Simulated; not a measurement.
**Ti$_{3}$Al$_{9}$HN: geometry relaxation (part 1 of 2)**

Ti$_{3}$Al$_{9}$HN (slab, 14 atoms in the cell), computed with DFT PBEsol, scalar-relativistic, plane waves, PAW, no spin polarisation.

The structure derives from a Materials Project entry. The input holds or restrains some coordinates. Forces given for the steps count only the free coordinates. It belongs to a series of runs on one base structure; here: NH put at a top Ti site.

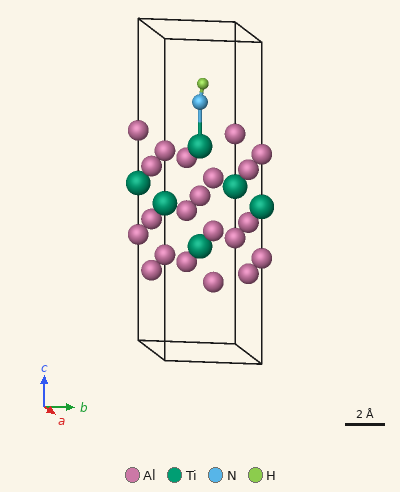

**Figure 1.** The input geometry (ball-and-stick view of the cell of the calculation, with the vacuum cut short, seen slightly off an axis). An atom can appear more than once, as a periodic image.

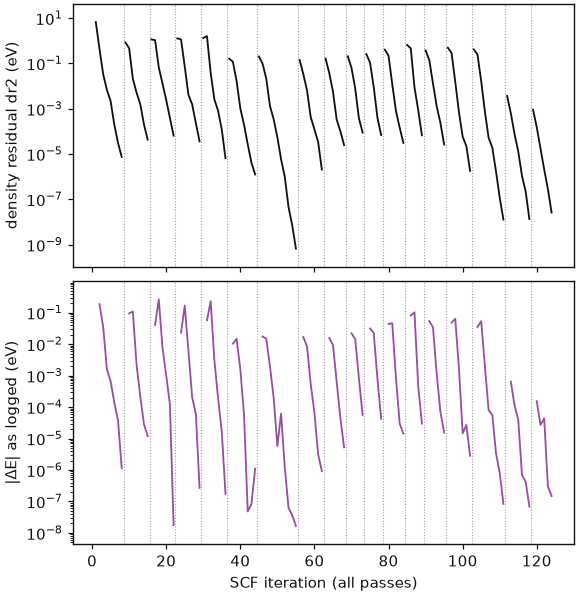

**Figure 2.** Convergence of the self-consistent field: density residual dr2 and size of the energy change against the SCF iteration. The dotted lines part the SCF passes of the relaxation: geometry steps, rejected trials and re-solves on a re-selected basis. The 18 passes take 5 to 11 iterations each, 124 in all.

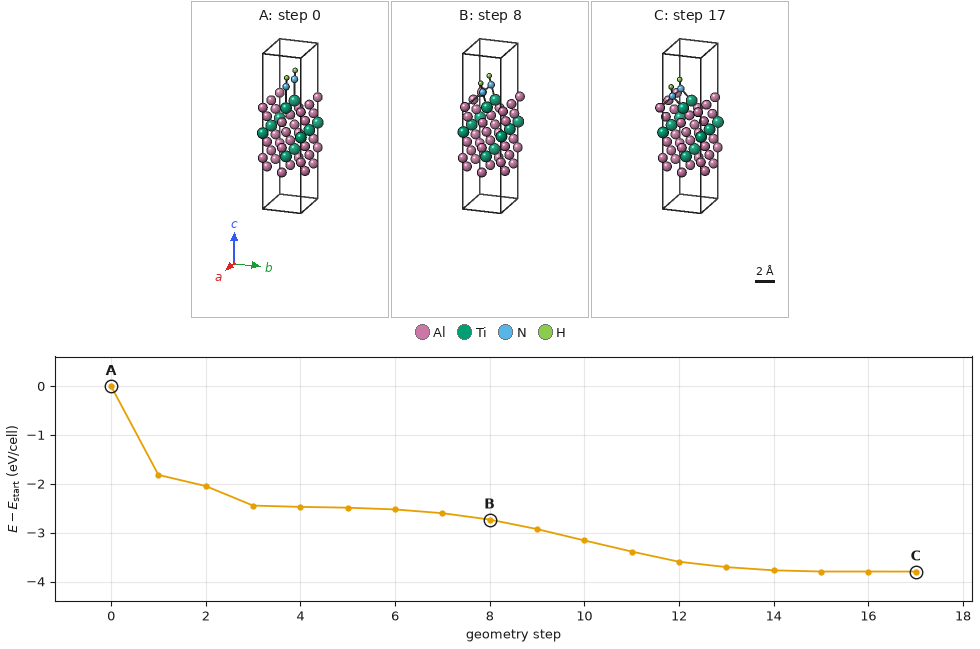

**Figure 3.** Frames of the restrained relaxation (ball-and-stick view of the 2 × 1 repeat of the cell, with the vacuum cut short, seen slightly off an axis) above the curves, on which the letters mark them (the first geometry is step 0 here and step 1 in the log).

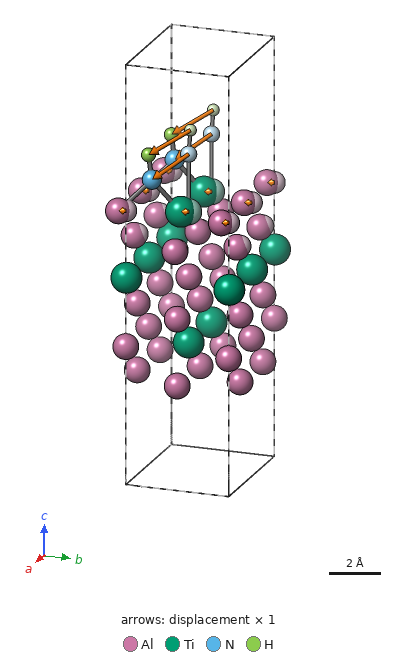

**Figure 4.** Start (faint) and end (solid) with the displacements as orange arrows, at true length (ball-and-stick view of the 2 × 1 repeat of the cell, with the vacuum cut short, seen slightly off an axis). The energy falls by 3.796 eV per cell of the calculation in 17 geometry steps. Largest force component: 5.5 eV/Å at the start, 0.0039 eV/Å at the end. The atom that moves furthest is H14 (1.96 Å). By element the largest moves are H 1.96 Å, N 1.83 Å, Ti 0.33 Å, Al 0.32 Å. The lattice vectors keep their values. Among the contacts that change: Al12–N13 3.431 → 1.855 Å, Ti11–N13 2.327 → 1.852 Å. New bonds form: Al12–N13 (3.43 → 1.85 Å). Among the angles that change: Ti11–N13–H14 168.7° → 145.7°. (Atoms are counted from 1 in the order of the input.)

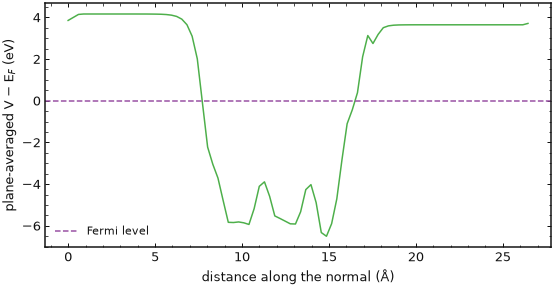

**Figure 5.** Plane average of the electrostatic potential energy of an electron across the cell, from the Fermi level. The vacuum level lies 3.64 eV above the Fermi level on the upper side and 4.16 eV on the lower.

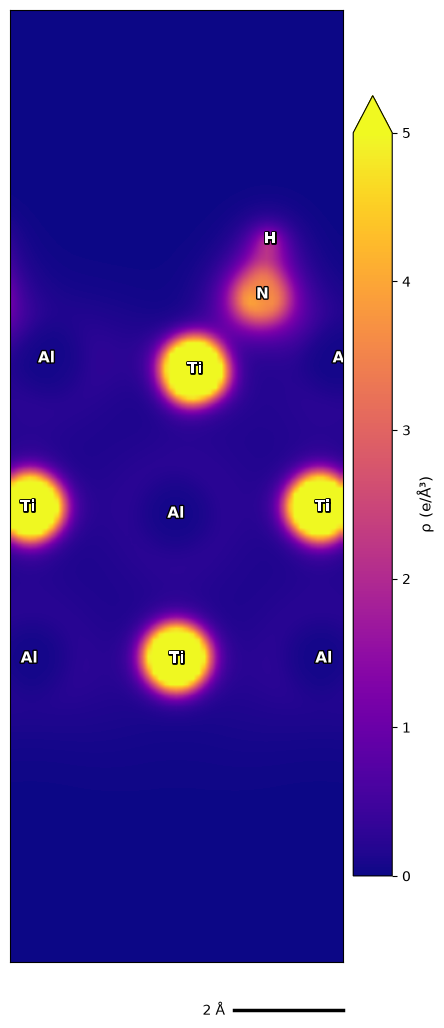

**Figure 6.** Valence charge density (pseudo) on the (110) plane of the calculation cell, a cut from vacuum to vacuum. Atoms in the plane: Ti, Al, N and H. N–H (1.02 Å): ρ at the midpoint is about 2.8 e/Å³. Ti–N (1.85 Å): ρ at the midpoint is about 0.98 e/Å³. Al–N (1.85 Å): ρ at the midpoint is about 0.71 e/Å³. The density dies away to nearly zero in the vacuum. Core electrons are frozen (PAW), so the fields are smoothed inside the atomic spheres.

These pictures come from the run below.

## The input
```yaml
crystal:
  lattice:
    - [5.0568671644, 0.0, 0.0]
    - [2.177929042, 4.5638285032, 0.0]
    - [0.0, 0.0, 26.7449999212]
  atoms:
    - { symbol: Al, position: [0.5, 0.0, 0.3178164153] }
    - { symbol: Al, position: [0.0, 0.5, 0.3178164153] }
    - { symbol: Ti, position: [0.5, 0.5, 0.3682557492] }
    - { symbol: Al, position: [0.0, 0.0, 0.3682557492] }
    - { symbol: Al, position: [0.0, 0.5, 0.4186950832] }
    - { symbol: Al, position: [0.5, 0.0, 0.4186950832] }
    - { symbol: Ti, position: [0.0, 0.0, 0.4696415423] }
    - { symbol: Al, position: [0.5, 0.5, 0.4678518178] }
    - { symbol: Al, position: [0.5, 0.0, 0.5228999973] }
    - { symbol: Al, position: [0.0, 0.5, 0.5228999973] }
    - { symbol: Ti, position: [0.5, 0.5, 0.5655271097] }
    - { symbol: Al, position: [0.0, 0.0, 0.5732545134] }
    - { symbol: "N", position: [0.5, 0.5, 0.6525216664] }
    - { symbol: H, position: [0.5235996228, 0.5231613437, 0.6899118329] }
basis:
  ecutwfc: 420
kpoints:
  mp_grid: { grid: [6, 6, 1] }
hamiltonian:
  xc: pbesol
scf:
  occupations: { method: gaussian, width: 0.1 }
output:
  forces: true
  eigenvalues: true
  write_density: true
  write_potential: true
  elf: true
  volumetric_format: npy
relax:
  adjacent_minimum: "off"
  f_tol: 0.03
  max_steps: 70
  constraints: [{ sites: [0, 1, 2, 3, 4, 5] }]
efield:
  axis: 3
  dipole_correction: true
  ramp_width: 0.04
```

Launched with:
```bash
dft run input.yaml --threads 2 --pin off --max-ram 5120MiB --backend cpu --events-out ev --progress --plain --runs-dir out
```

## The program's output
```
Engine: dft, x86_64-unknown-linux-gnu
Pseudopotentials: kind: paw
Pseudopotential: Al, paw, valence charge 3, recommended cutoff 420 eV (normal), Al.paw
Pseudopotential: Ti, paw, valence charge 12, recommended cutoff 420 eV (normal), Ti.paw
Pseudopotential: N, paw, valence charge 5, recommended cutoff 420 eV (normal), N.paw
Pseudopotential: H, paw, valence charge 1, recommended cutoff 420 eV (normal), H.paw
Functional definition: PBEsol
  exchange = pbesol_x
  correlation = pbesol_c
Crystal: 14 atoms, lattice volume = 617.239 Å³
Basis set: ecut = 420 eV, 12087 PW (Γ), exchange–correlation on 72×72×360 points (8 copies of the dense FFT grid, shifted against one another)
Bands: 49, of which v1, the nominal top of the filled ones, is band 35 counted from 1 (34 counted from 0)
Symmetry: 1 space group operations
Space group: P1 (ITA 1), of the structure as read, at distance tolerance 8.5e-5 Å
k-points: 20 of 36 (time reversal used)
Non-local potential: Al, projectors of the file, l = 0: 2, l = 1: 2, l = 2: 1
Non-local potential: Ti, projectors of the file, l = 0: 3, l = 1: 2, l = 2: 3, l = 3: 1
Non-local potential: N, projectors of the file, l = 0: 2, l = 1: 2, l = 2: 1
Non-local potential: H, projectors of the file, l = 0: 2, l = 1: 1
PAW form: soft (Blöchl's): semilocal exchange-correlation on the pseudo side does not see the compensation charge
PAW frozen core: Al, regenerated for the run's functional, and the local potential with it (the file was generated under x = pbe(κ = 0.804, μ = 0.2195149727645171), c = pbe(β = 0.06672455060314922))
PAW frozen core: Ti, regenerated for the run's functional, and the local potential with it (the file was generated under x = pbe(κ = 0.804, μ = 0.2195149727645171), c = pbe(β = 0.06672455060314922))
PAW frozen core: N, regenerated for the run's functional, and the local potential with it (the file was generated under x = pbe(κ = 0.804, μ = 0.2195149727645171), c = pbe(β = 0.06672455060314922))
PAW one-centre angular grid: Al, 110 points (default); XC on 64 Gauss nodes
PAW one-centre angular grid: Ti, 590 points (default); XC on 64 Gauss nodes
PAW one-centre angular grid: N, 110 points (default); XC on 64 Gauss nodes
PAW one-centre angular grid: H, 110 points (default); XC on 64 Gauss nodes
Initial density: superposition of atomic densities (neutral atoms: chi_scale 0, normalization atom), corrected by the library's trained network
Initial wavefunctions: pseudopotential atomic-orbital guess
Functional: x = pbesol(κ = 0.804, μ = 0.12345679012345678), c = pbesol(β = 0.046)
SCF iter   1: F=—  HF=-12534.452143 eV  |F-HF|=—  |Δ(HF+E_count)|=         —  Δρ=1.26e-2  dr2=6.78e0  ethr=1.77e-3  p=-0.187 e·Å  D=-5.47e-2 V/Å  ΔV_dip=1.46 eV  dr2_dipole=2.62e0  V_vac-E_F(+/−)=5.64/4.17 eV  ⟨swp⟩=9.3  Hψ=5399  notcnv=0
efield: sawtooth ramp at fractional position 0.9839 (placed from the atoms, in the widest stretch of the axis that holds none; the zero of the levels goes with the place), width 0.0400; the density the first Hamiltonian is built on has a dipole p = -0.187 e·Å; the dipole correction subtracts the counter field D = -5.47e-2 V/Å, which shifts the + side's vacuum level by +1.46 eV against the − side's; the planar-averaged density in the ramp window peaks in size at 5.3e-6 e/Å³
preconditioner: auto → LDOS  [metal: Δε(μ)=0.021 eV  Ē_g=5.272 eV  σ=0.100 eV  W_gap=0.12  n_scr=82 (ndim 8)  ℏωp=10.0 eV  f_vac=0.559  D(μ)=11.81/eV (n_scr^D=76)  β→1.0]
SCF iter   2: F=—  HF=-12534.265591 eV  |F-HF|=—  |Δ(HF+E_count)|=   1.87e-1  Δρ=6.99e-3  dr2=4.40e-1  ethr=1.77e-3  p=-0.126 e·Å  D=-3.70e-2 V/Å  ΔV_dip=0.99 eV  dr2_dipole=4.39e-2  V_vac-E_F(+/−)=5.14/4.15 eV  ⟨swp⟩=2.0  Hψ=1794  notcnv=0  defer=86
SCF iter   3: F=—  HF=-12534.300518 eV  |F-HF|=—  |Δ(HF+E_count)|=   3.49e-2  Δρ=2.24e-3  dr2=3.34e-2  ethr=6.37e-4  p=-0.120 e·Å  D=-3.52e-2 V/Å  ΔV_dip=0.94 eV  dr2_dipole=7.73e-4  V_vac-E_F(+/−)=5.11/4.16 eV  ⟨swp⟩=2.0  Hψ=1546  notcnv=0  defer=86
SCF iter   4: F=—  HF=-12534.298920 eV  |F-HF|=—  |Δ(HF+E_count)|=   1.60e-3  Δρ=6.54e-4  dr2=6.84e-3  ethr=4.84e-5  p=-0.122 e·Å  D=-3.58e-2 V/Å  ΔV_dip=0.96 eV  dr2_dipole=1.27e-6  V_vac-E_F(+/−)=5.11/4.16 eV  ⟨swp⟩=2.0  Hψ=1135  notcnv=0  defer=86
SCF iter   5: F=—  HF=-12534.299578 eV  |F-HF|=—  |Δ(HF+E_count)|=   6.57e-4  Δρ=3.93e-4  dr2=2.19e-3  ethr=9.92e-6  p=-0.122 e·Å  D=-3.57e-2 V/Å  ΔV_dip=0.95 eV  dr2_dipole=3.02e-5  V_vac-E_F(+/−)=5.12/4.16 eV  ⟨swp⟩=2.1  Hψ=1166  notcnv=0  defer=86
SCF iter   6: F=—  HF=-12534.299439 eV  |F-HF|=—  |Δ(HF+E_count)|=   1.39e-4  Δρ=1.18e-4  dr2=1.97e-4  ethr=3.17e-6  p=-0.121 e·Å  D=-3.54e-2 V/Å  ΔV_dip=0.95 eV  dr2_dipole=1.67e-5  V_vac-E_F(+/−)=5.11/4.16 eV  ⟨swp⟩=1.6  Hψ=951  notcnv=0  defer=86
SCF iter   7: F=—  HF=-12534.299476 eV  |F-HF|=—  |Δ(HF+E_count)|=   3.75e-5  Δρ=4.36e-5  dr2=3.11e-5  ethr=2.85e-7  p=-0.121 e·Å  D=-3.54e-2 V/Å  ΔV_dip=0.95 eV  dr2_dipole=2.59e-6  V_vac-E_F(+/−)=5.11/4.16 eV  ⟨swp⟩=2.0  Hψ=1149  notcnv=0  defer=86
SCF iter   8: F=-12534.299474 eV  HF=-12534.299477 eV  |F-HF|=3.58e-6  |Δ(HF+E_count)|=   1.14e-6  Δρ=1.81e-5  dr2=7.39e-6  ethr=3.26e-8  p=-0.121 e·Å  D=-3.53e-2 V/Å  ΔV_dip=0.95 eV  dr2_dipole=1.65e-6  V_vac-E_F(+/−)=5.11/4.16 eV  ⟨swp⟩=25.5  Hψ=10378  notcnv=0
SCF 1 converged in 8 iterations: F = -12534.299474 eV  dr2 = 7.39e-6
  Residual-converged pass: ⟨swp⟩=1.1  Hψ=1061  notcnv=0  max |occ|·‖R‖ = 7.1e-9 eV (tolerance 1.0e-8 eV)  dr2=7.39e-6  dr2_onsite=1.02e-7  max |Δocc| = 1.2e-10
  greatest PAW one-centre occupation: 0.999 electrons in one spin orbital (limit 2), on the Ti atom at site 10 (counted from 0), in its partial waves of l = 0
relax step   1: F+E_penalty+E_count = -12534.29947390 eV  Δ(F+E_penalty+E_count) = +0.000e0 eV  max|allowed force component| = 5.465e0 eV/Å  Δτ_max = 0.0000 Å  (8 SCF iters, dr2 threshold 2.25e-5 eV, accepted)
Initial density: handed on by an earlier stage of this run
Initial wavefunctions: those handed on with the density
iter 1 solved again at ethr=1.23e-3 eV; its pass at ethr=3.10e-3 eV (dr2=8.47e-1 eV) is discarded
SCF iter   1: F=—  HF=-12536.324020 eV  |F-HF|=—  |Δ(HF+E_count)|=         —  Δρ=1.12e-2  dr2=8.53e-1  ethr=1.23e-3  p=-0.121 e·Å  D=-3.53e-2 V/Å  ΔV_dip=0.95 eV  dr2_dipole=3.47e-2  V_vac-E_F(+/−)=5.07/4.13 eV  ⟨swp⟩=1.0  Hψ=4245  notcnv=0  defer=77
efield: sawtooth ramp at fractional position 0.9839 (handed on by an earlier solve), width 0.0400; the density the first Hamiltonian is built on has a dipole p = -0.121 e·Å; the dipole correction subtracts the counter field D = -3.53e-2 V/Å, which shifts the + side's vacuum level by +0.95 eV against the − side's; the planar-averaged density in the ramp window peaks in size at 1.4e-6 e/Å³
preconditioner: auto → LDOS  [metal: Δε(μ)=0.006 eV  Ē_g=5.443 eV  σ=0.100 eV  W_gap=0.03  n_scr=82 (ndim 8)  ℏωp=10.0 eV  f_vac=0.559  D(μ)=12.72/eV (n_scr^D=82)  β→1.0]
SCF iter   2: F=—  HF=-12536.228677 eV  |F-HF|=—  |Δ(HF+E_count)|=   9.53e-2  Δρ=7.45e-3  dr2=4.73e-1  ethr=1.23e-3  p=0.023 e·Å  D=6.78e-3 V/Å  ΔV_dip=-0.18 eV  dr2_dipole=1.10e-3  V_vac-E_F(+/−)=3.99/4.17 eV  ⟨swp⟩=3.1  Hψ=1893  notcnv=0  defer=77
SCF iter   3: F=—  HF=-12536.119292 eV  |F-HF|=—  |Δ(HF+E_count)|=   1.09e-1  Δρ=1.50e-3  dr2=2.12e-2  ethr=6.86e-4  p=-0.075 e·Å  D=-2.19e-2 V/Å  ΔV_dip=0.59 eV  dr2_dipole=8.34e-4  V_vac-E_F(+/−)=4.76/4.17 eV  ⟨swp⟩=2.2  Hψ=1777  notcnv=0  defer=114
SCF iter   4: F=—  HF=-12536.117073 eV  |F-HF|=—  |Δ(HF+E_count)|=   2.22e-3  Δρ=5.64e-4  dr2=5.15e-3  ethr=3.07e-5  p=-0.071 e·Å  D=-2.07e-2 V/Å  ΔV_dip=0.55 eV  dr2_dipole=1.25e-3  V_vac-E_F(+/−)=4.73/4.18 eV  ⟨swp⟩=2.0  Hψ=1353  notcnv=0  defer=116
SCF iter   5: F=—  HF=-12536.116852 eV  |F-HF|=—  |Δ(HF+E_count)|=   2.21e-4  Δρ=2.80e-4  dr2=1.60e-3  ethr=7.46e-6  p=-0.067 e·Å  D=-1.95e-2 V/Å  ΔV_dip=0.52 eV  dr2_dipole=1.57e-4  V_vac-E_F(+/−)=4.70/4.18 eV  ⟨swp⟩=2.0  Hψ=1133  notcnv=0  defer=116
SCF iter   6: F=—  HF=-12536.116823 eV  |F-HF|=—  |Δ(HF+E_count)|=   2.85e-5  Δρ=1.23e-4  dr2=2.05e-4  ethr=2.33e-6  p=-0.067 e·Å  D=-1.96e-2 V/Å  ΔV_dip=0.53 eV  dr2_dipole=2.56e-6  V_vac-E_F(+/−)=4.71/4.18 eV  ⟨swp⟩=1.8  Hψ=891  notcnv=0  defer=116
SCF iter   7: F=-12536.116801 eV  HF=-12536.116835 eV  |F-HF|=3.42e-5  |Δ(HF+E_count)|=   1.19e-5  Δρ=4.92e-5  dr2=4.35e-5  ethr=1.45e-7  p=-0.067 e·Å  D=-1.96e-2 V/Å  ΔV_dip=0.52 eV  dr2_dipole=6.15e-7  V_vac-E_F(+/−)=4.71/4.18 eV  ⟨swp⟩=25.1  Hψ=10452  notcnv=0
SCF 2 converged in 7 iterations: F = -12536.116801 eV  dr2 = 4.35e-5
  Residual-converged pass: ⟨swp⟩=1.1  Hψ=1061  notcnv=0  max |occ|·‖R‖ = 7.0e-9 eV (tolerance 1.0e-8 eV)  dr2=4.35e-5  dr2_onsite=1.37e-6  max |Δocc| = 1.2e-10
relax step   2: F+E_penalty+E_count = -12536.11680105 eV  Δ(F+E_penalty+E_count) = -1.817e0 eV  max|allowed force component| = 3.612e0 eV/Å  Δτ_max = 0.1928 Å  (7 SCF iters, dr2 threshold 1.00e-4 eV, accepted)
[... from here on the SCF iterations and repeated set-up lines of each step are left out, up to the last step ...]
SCF 3 converged in 7 iterations: F = -12536.345002 eV  dr2 = 6.54e-5
relax step   3: F+E_penalty+E_count = -12536.34500155 eV  Δ(F+E_penalty+E_count) = -2.282e-1 eV  max|allowed force component| = 6.341e0 eV/Å  Δτ_max = 0.1911 Å  (7 SCF iters, dr2 threshold 1.00e-4 eV, accepted)
SCF 4 converged in 7 iterations: F = -12536.744454 eV  dr2 = 3.64e-5
relax step   4: F+E_penalty+E_count = -12536.74445351 eV  Δ(F+E_penalty+E_count) = -3.995e-1 eV  max|allowed force component| = 4.710e-1 eV/Å  Δτ_max = 0.1941 Å  (7 SCF iters, dr2 threshold 1.00e-4 eV, accepted)
SCF 5 converged in 7 iterations: F = -12536.771525 eV  dr2 = 6.52e-6
relax step   5: F+E_penalty+E_count = -12536.77152517 eV  Δ(F+E_penalty+E_count) = -2.707e-2 eV  max|allowed force component| = 2.051e-1 eV/Å  Δτ_max = 0.1742 Å  (7 SCF iters, dr2 threshold 1.39e-5 eV, accepted)
SCF 6 converged in 8 iterations: F = -12536.787766 eV  dr2 = 1.25e-6
relax step   6: F+E_penalty+E_count = -12536.78776649 eV  Δ(F+E_penalty+E_count) = -1.624e-2 eV  max|allowed force component| = 7.105e-2 eV/Å  Δτ_max = 0.1111 Å  (8 SCF iters, dr2 threshold 2.63e-6 eV, accepted)
SCF 7 converged in 11 iterations: F = -12536.823937 eV  dr2 = 6.68e-10
relax step   7: F+E_penalty+E_count = -12536.82393748 eV  Δ(F+E_penalty+E_count) = -3.617e-2 eV  max|allowed force component| = 2.758e-1 eV/Å  Δτ_max = 0.1951 Å  (11 SCF iters, accepted)
SCF 8 converged in 7 iterations: F = -12536.900390 eV  dr2 = 2.08e-6
relax step   8: F+E_penalty+E_count = -12536.90038973 eV  Δ(F+E_penalty+E_count) = -7.645e-2 eV  max|allowed force component| = 4.789e-1 eV/Å  Δτ_max = 0.1956 Å  (7 SCF iters, dr2 threshold 9.12e-6 eV, accepted)
SCF 9 converged in 6 iterations: F = -12537.031398 eV  dr2 = 2.48e-5
relax step   9: F+E_penalty+E_count = -12537.03139800 eV  Δ(F+E_penalty+E_count) = -1.310e-1 eV  max|allowed force component| = 6.932e-1 eV/Å  Δτ_max = 0.1957 Å  (6 SCF iters, dr2 threshold 1.00e-4 eV, accepted)
SCF 10 converged in 5 iterations: F = -12537.225940 eV  dr2 = 8.90e-5
relax step  10: F+E_penalty+E_count = -12537.22594001 eV  Δ(F+E_penalty+E_count) = -1.945e-1 eV  max|allowed force component| = 8.935e-1 eV/Å  Δτ_max = 0.1952 Å  (5 SCF iters, dr2 threshold 1.00e-4 eV, accepted)
SCF 11 converged in 5 iterations: F = -12537.458620 eV  dr2 = 6.89e-5
relax step  11: F+E_penalty+E_count = -12537.45862047 eV  Δ(F+E_penalty+E_count) = -2.327e-1 eV  max|allowed force component| = 9.935e-1 eV/Å  Δτ_max = 0.1950 Å  (5 SCF iters, dr2 threshold 1.00e-4 eV, accepted)
SCF 12 converged in 6 iterations: F = -12537.686168 eV  dr2 = 3.12e-5
relax step  12: F+E_penalty+E_count = -12537.68616804 eV  Δ(F+E_penalty+E_count) = -2.275e-1 eV  max|allowed force component| = 8.632e-1 eV/Å  Δτ_max = 0.1983 Å  (6 SCF iters, dr2 threshold 1.00e-4 eV, accepted)
SCF 13 converged in 5 iterations: F = -12537.894700 eV  dr2 = 6.76e-5
relax step  13: F+E_penalty+E_count = -12537.89470038 eV  Δ(F+E_penalty+E_count) = -2.085e-1 eV  max|allowed force component| = 6.316e-1 eV/Å  Δτ_max = 0.1963 Å  (5 SCF iters, dr2 threshold 1.00e-4 eV, accepted)
SCF 14 converged in 6 iterations: F = -12538.004634 eV  dr2 = 2.64e-5
relax step  14: F+E_penalty+E_count = -12538.00463369 eV  Δ(F+E_penalty+E_count) = -1.099e-1 eV  max|allowed force component| = 1.842e-1 eV/Å  Δτ_max = 0.1947 Å  (6 SCF iters, dr2 threshold 1.00e-4 eV, accepted)
SCF 15 converged in 7 iterations: F = -12538.070806 eV  dr2 = 1.80e-6
```

The PBEsol relaxation behind this (14 atoms in its input) needed 15 min of wall time on 2 threads of Intel Xeon at 2.7 GHz, with a peak memory of 1.1 GiB. The host was shared, so the time is rough. The program was a development build.
